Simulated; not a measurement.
# The crystal structure of HgS

HgS (space group Fm3̄m, No. 225), with a = 5.452 Å. Cell and atoms were relaxed with PBEsol.

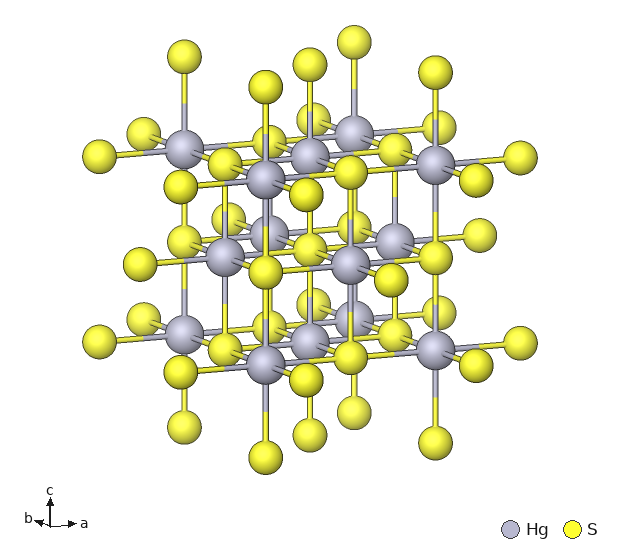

Atoms beyond the cell are drawn where they complete the neighbours of those inside.

**How many S atoms surround each Hg, and how are they arranged?** Six S, at the corners of a regular octahedron, 2.73 Å away.

**And seen from S: to which atoms is it bound?** To six Hg.

**Which formula do these two numbers give?** Each Hg has 6 bonds to S and each S has 6 to Hg, so there is 6/6 = 1 S for each Hg: HgS.

Measured cost: 5.9 s on 4 threads of Arm Neoverse V1, shared host (cell relaxation, PBEsol, HgS, 2 atoms, k-mesh 16×16×16, cutoff 420 eV).
